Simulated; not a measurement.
# Al24N23: single-point calculation (part 1 of 2)

System: Al24N23 (defect cell, 47 atoms in the cell).
Method: DFT PBE, scalar-relativistic, plane waves, PAW, spin-polarised.

The structure derives from an entry of the Crystallography Open Database.

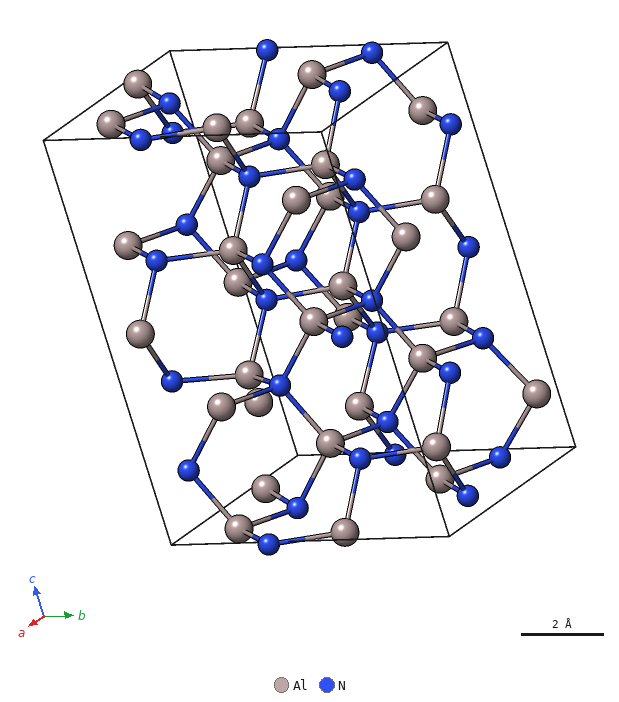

The input geometry (ball-and-stick view of the cell of the calculation, seen at an oblique angle). An atom can appear more than once, as a periodic image. Near neighbours in the periodic cell (some may lie outside the picture): Al has 3 N at 1.89 to 1.93 Å; Al has 4 N at 1.88 to 1.92 Å; N has 4 Al at 1.88 to 1.93 Å.

## Input file
```yaml
crystal:
  lattice:
    - [-4.6695, 2.695937, 4.981]
    - [4.6695, -2.695937, 4.981]
    - [4.6695, 8.087811, -4.981]
  atoms:
    - { symbol: Al, position: [0.1615461902, 0.0101704293, 0.1664532736] }
    - { symbol: Al, position: [0.6662205517, 0.4974646515, 0.1669146829] }
    - { symbol: Al, position: [0.4974109491, 0.8290352791, 0.332798549] }
    - { symbol: Al, position: [-0.0002917272, 0.3343712014, 0.3343116573] }
    - { symbol: Al, position: [0.8339999717, 0.6680038053, 0.5013588698] }
    - { symbol: Al, position: [0.3338736477, 0.1668939275, 0.4983854043] }
    - { symbol: Al, position: [0.1668388244, 0.5001703044, 0.6669332647] }
    - { symbol: Al, position: [0.6667757194, 1.41977e-05, 0.6666886799] }
    - { symbol: Al, position: [0.4991836615, 0.3333683267, 0.8323744992] }
    - { symbol: Al, position: [0.0021522721, 0.8354613984, 0.8351818579] }
    - { symbol: Al, position: [0.8319190663, 0.1669255251, -0.0005900577] }
    - { symbol: Al, position: [0.3312930119, 0.6629952729, 0.00076746] }
    - { symbol: Al, position: [0.2404692447, 0.4078839292, 0.1663425879] }
    - { symbol: Al, position: [0.7450206858, 0.9150512636, 0.1668752459] }
    - { symbol: Al, position: [0.5851457509, 0.2405217319, 0.3235445342] }
    - { symbol: Al, position: [0.0817252096, 0.7523804778, 0.333194909] }
    - { symbol: Al, position: [0.9186265637, 0.0826994662, 0.5016720482] }
    - { symbol: Al, position: [0.4167568271, 0.5817075331, 0.4989930193] }
    - { symbol: Al, position: [0.2530526325, 0.9178105171, 0.6696777638] }
    - { symbol: Al, position: [0.7500253507, 0.4149575134, 0.6640041583] }
    - { symbol: Al, position: [0.5833879679, 0.748072967, 0.8320930494] }
    - { symbol: Al, position: [0.0843226829, 0.2495629028, 0.8345399218] }
    - { symbol: Al, position: [0.9148574987, 0.5859816084, 0.0001782356] }
    - { symbol: Al, position: [0.4275996999, 0.0844037116, 0.0107799492] }
    - { symbol: "N", position: [0.8556042015, 0.6906473609, 0.1667779655] }
    - { symbol: "N", position: [0.6923375471, 0.0174694035, 0.3360357864] }
    - { symbol: "N", position: [0.1894063255, 0.527135252, 0.3346907524] }
    - { symbol: "N", position: [0.0273519494, 0.8587773561, 0.502639188] }
    - { symbol: "N", position: [0.5240303847, 0.3535744435, 0.4930969095] }
    - { symbol: "N", position: [0.3583018599, 0.6898580289, 0.6661862946] }
    - { symbol: "N", position: [0.8588643704, 0.1904405373, 0.6673230491] }
    - { symbol: "N", position: [0.6909425148, 0.5230230219, 0.8309073878] }
    - { symbol: "N", position: [0.1975319053, 0.0273159627, 0.8403184938] }
    - { symbol: "N", position: [0.0206350605, 0.3594329523, -0.0015144127] }
    - { symbol: "N", position: [0.5227956847, 0.8488156256, -0.002084324] }
    - { symbol: "N", position: [0.4365097366, 0.5982622282, 0.1667641511] }
    - { symbol: "N", position: [0.9314580567, 0.1079863289, 0.1669161821] }
    - { symbol: "N", position: [0.7762244566, 0.4435583369, 0.3352499001] }
    - { symbol: "N", position: [0.2735729807, 0.943167691, 0.3302878893] }
    - { symbol: "N", position: [0.1080295949, 0.2742794869, 0.5001142252] }
    - { symbol: "N", position: [0.6069722562, 0.7737383959, 0.5006181123] }
    - { symbol: "N", position: [0.4410799978, 0.1080372304, 0.6656952131] }
    - { symbol: "N", position: [0.9420879381, 0.6091454956, 0.6679764135] }
    - { symbol: "N", position: [0.774548603, 0.9410367559, 0.8336093133] }
    - { symbol: "N", position: [0.2730514971, 0.4399376994, 0.8329749993] }
    - { symbol: "N", position: [0.1097609464, 0.7792059078, 0.0030405313] }
    - { symbol: "N", position: [0.6072960309, 0.2750803386, -0.0013385209] }
magnetization:
  spin_polarized: true
basis:
  ecutwfc: 420
  fft_grid_basis: typed
kpoints:
  mp_grid: { grid: [2, 2, 2] }
hamiltonian:
  xc: pbe
  pseudopotentials: { kind: paw }
scf:
  occupations: { method: gaussian, width: 0.05 }
  n_extra_bands: 17
output:
  forces: true
  stress: false
  eigenvalues: true
  bader: false
  write_density: false
  volumetric_format: npy
  populations: true
  band_densities:
    - { e_range: [-0.25, 0.25] }
    - { e_range: [-1.2, 0.0] }
    - { e_range: [0.0, 1.2] }
  dos:
    e_range: [-30, 8]
    de: 0.02
    method: { smearing: { sigma: 0.03, scheme: gaussian } }
    projected: { site_lists: { Al: [Al], "N": ["N"] } }
checkpoint:
  read: start.run
  write: ck
  compress: false
  write_wavefunctions: false
  write_every: 100000
```

Launch command:
```bash
dft run input.yaml --threads 4 --pin off --max-ram 10240MiB --backend cpu --events-out ev --progress --plain --runs-dir out
```

## Output
```
Warning: checkpoint.read: spin seed differs: saved 26639b721418…, current 41879481ceb7…; the loaded state replaces the seed-built initial guess (but the starting_ns of a DFT+U solve that opens without the state's occupation matrices), so the run may converge into the producing seed's basin, or, where the symmetry group that follows from this deck's starting moments and starting_ns does not hold the saved magnetisation, lose that magnetisation at its first build. Where atoms have moved since the state was saved, this difference can also decide whether moments are moved with them. A self-consistent run of this deck without the state starts from its starting moments and, under a DFT+U term, its starting_ns
scf.n_extra_bands = 17 over 94 filled bands (N_el = 187.0): the run solves 111 bands
Engine: dft, x86_64-unknown-linux-gnu
Pseudopotentials: kind: paw
Pseudopotential: Al, paw, valence charge 3, recommended cutoff 420 eV (normal), Al.paw
Pseudopotential: N, paw, valence charge 5, recommended cutoff 420 eV (normal), N.paw
Functional definition: PBE
  parameter kappa = 0.804
  parameter beta = 0.06672455060314922
  exchange = pbe_x(kappa = kappa, mu = beta*pi^2/3)
  correlation = pbe_c(beta = beta)
Crystal: 47 atoms, lattice volume = 501.634 Å³
Basis set: ecut = 420 eV, 9797 PW (Γ), exchange–correlation on 100×100×144 points (8 copies of the dense FFT grid, shifted against one another)
Bands: 111, of which v1, the nominal top of the filled ones, is band 94 counted from 1 (93 counted from 0)
Symmetry: 1 space group operations
Space group: P1 (ITA 1), of the structure as read, at distance tolerance 7.9e-5 Å
k-points: 8
Non-local potential: Al, projectors of the file, l = 0: 2, l = 1: 2, l = 2: 1
Non-local potential: N, projectors of the file, l = 0: 2, l = 1: 2, l = 2: 1
PAW form: soft (Blöchl's): semilocal exchange-correlation on the pseudo side does not see the compensation charge
PAW one-centre angular grid: Al, 110 points (default); XC on 64 Gauss nodes
PAW one-centre angular grid: N, 110 points (default); XC on 64 Gauss nodes
Initial density: read from a saved state, or passed on in memory by an earlier SCF of this step, an earlier step, the calling program or the single point that the run made first
Stability of the state it starts from, as read at its close in the collinear treatment: not read negative (Ritz values of 1 − χ₀K, real part plus size of imaginary part, from 0.83 to 0.87, by its mixing steps under no symmetry); its run was given moments
Initial wavefunctions: pseudopotential atomic-orbital guess
Functional: x = pbe(κ = 0.804, μ = 0.2195149727645171), c = pbe(β = 0.06672455060314922)
iter 1 solved again at ethr=4.38e-8 eV; its pass at ethr=3.10e-3 eV (dr2=8.19e-5 eV) is discarded
SCF iter   1: F=—  HF=-21792.187272 eV  |F-HF|=—  |Δ(HF+E_count)|=         —  Δρ=1.81e-7 (↑1.41e-7 ↓1.81e-7)  dr2=3.65e-10  dr2_m=3.57e-11  M=-0.000 μB ∫|m|=0.000 μB  β_m=0.30  ethr=4.38e-8  ⟨swp⟩=4.0  Hψ=13352  notcnv=0
eigensolver tolerance schedule: the retry pair's looser diagonalisation over-reported the residual by 224423.07 of it (diagonalisation noise at an unbounded share of the residual, at the tolerance the schedule requests for it); recorded, not acted on — ethr = c·dr2/N_el stays at c = 1.0e-1
preconditioner: auto → Resta (q_TF=auto, 2.315 Å⁻¹)  ε∞=5.2  [insulator: Δε(μ)=0.231 eV  Ē_g=10.999 eV  σ=0.050 eV  W_gap=1.00  n_scr=102 (ndim 8)  ℏωp=22.7 eV  f_vac=0.000  D(μ)=0.03/eV (n_scr^D=0)  ε∞_Penn≈5.2]
spin=Collinear: Resta preconditioning applied to the charge; magnetization (m = ρ↑ − ρ↓) channel mixes plain (no charge-response kernel on spin).
SCF iter   2: F=-21792.187272 eV  HF=-21792.187272 eV  |F-HF|=5.82e-11  |Δ(HF+E_count)|=   2.47e-8  Δρ=1.09e-7 (↑1.09e-7 ↓7.96e-8)  dr2=7.04e-11  dr2_m=2.47e-11  M=-0.000 μB ∫|m|=0.000 μB  ethr=1.00e-12  ⟨swp⟩=8.5  Hψ=6154  notcnv=0
SCF 1 converged in 2 iterations: F = -21792.187272 eV  dr2 = 7.04e-11
  greatest PAW one-centre occupation: 0.793 electrons in one spin orbital (limit 2), on the N atom at site 36 (counted from 0), in its partial waves of l = 0
SCF converged after 2 iterations
Magnetization: -0.0000 μB (93.5000 up, 93.5000 down)
Absolute magnetization: 0.0000 μB (∫|ρ↑−ρ↓|, with the PAW one-centre terms)
Spin contamination: 0.0000 ħ² per cell (⟨S²⟩ above its minimum at these occupations)
Per-site moments (μB) at R_I (Å): [(-5.540576398199511e-7, 0.7786343742759854), (5.906055837473544e-9, 0.7786244832708312), (-1.0726677142465287e-9, 0.7790008575134525), (7.077370416153454e-9, 0.7768774482125088), (-1.4275877132514922e-8, 0.7770557372769412), (1.1334396444155506e-8, 0.7798728402627724), (-1.5948317514753574e-9, 0.7791353534385747), (-1.5275211865499246e-9, 0.7792207105474234), (-1.5282109256378628e-8, 0.7775562532021588), (1.1472686695949525e-8, 0.779927064099009), (7.019303521228666e-9, 0.7774049316296932), (-4.781731009706106e-10, 0.7788402661781708), (4.975832957621955e-7, 0.7784752442631103), (-3.558463949013909e-8, 0.7770967174018172), (-6.937453906076831e-8, 0.781902323530166), (2.322031305054688e-8, 0.7790625259450682), (3.406745697136935e-8, 0.7761273441964545), (3.279099753160207e-9, 0.778910738223686), (8.400203882943845e-9, 0.7806348921521393), (6.266646042619615e-9, 0.7808110864546165), (3.3723055541772164e-8, 0.7768570960392203), (1.9503715369174353e-9, 0.7787438991018442), (2.7219714253875487e-8, 0.7786115443285123), (-1.1013730437434252e-7, 0.7825517044706022), (2.6409965468969742e-8, 0.7789893388982035), (5.306800146616616e-7, 0.7761273441964545), (2.012089849490999e-7, 0.7787427006963237), (1.7285509459897e-8, 0.7774121514377985), (7.989047597020482e-8, 0.7828273696908067), (-3.3943307559408517e-9, 0.7774414888378303), (-4.243525117475401e-9, 0.777481906937292), (1.6830552856693354e-8, 0.7774176973554477), (9.436009079710322e-8, 0.7828281567520612), (2.4793993015609493e-7, 0.7784752442631103), (5.030072862953279e-7, 0.7768570960392203), (7.725627641002435e-8, 0.7812591267727862), (1.009189890905831e-7, 0.7786343742759854), (-2.628953886455705e-7, 0.7768774482125088), (-4.47593682185148e-8, 0.7798728402627724), (-1.624503234165168e-8, 0.7788690181750214), (5.1753997686451896e-9, 0.7790008575134525), (-2.3394643733371782e-9, 0.7798625832198256), (-3.003660510472592e-9, 0.7797695605903996), (-1.5865319289994067e-8, 0.7789027032244222), (6.90199859436073e-9, 0.7788402661781708), (-4.854366421194275e-8, 0.779927064099009), (-2.8626835949500474e-7, 0.7774049316296932)]
Free energy (F): -21792.187272 eV
Harris-Foulkes:  -21792.187272 eV  (|F-HF|=5.82e-11)
Internal energy: -21792.187231 eV  (E = F + TS)
E sigma→0 (E₀):  -21792.187251 eV
Entropy (-TS):   -0.000041 eV (-0.001 meV/atom)
Fermi energy:    10.517691 eV
--- Per-component energies (eV) ---
  E_band       = 340.685339
  E_kinetic    = 3685.969350
  E_local      = -5358.405279  (includes V_loc(G=0)·N_el)
  E_nonlocal   = 1284.953875
  E_hartree    = 1888.031744
  E_xc         = -2380.363308
  E_vxc        = -2510.072885  (∫ρ·V_xc dr)
  E_paw        = -14155.116499  (= ΣΔE_a)
  E_vpaw       = -537.825915  (= ΣTr[D̂ρ^β])
  E_aug_tail   = 0.002232  (compensation charges beyond the density's cutoff)
  E_ewald      = -6757.259345
  E_smearing   = -0.000041  (= −TS)
  E_closure    = 0.000000  (closes the sum)
  Σ components = -21792.187272   (vs F -21792.187272, Δ=0.00e0)
```

Cost: the run behind this (47 atoms in its input, 2 SCF iterations) took 21 s of wall time on 4 threads of Intel Xeon Platinum 8259CL (Skylake/Cascade Lake), with a peak memory of 2 GiB. The host was shared, and the program was a development build.
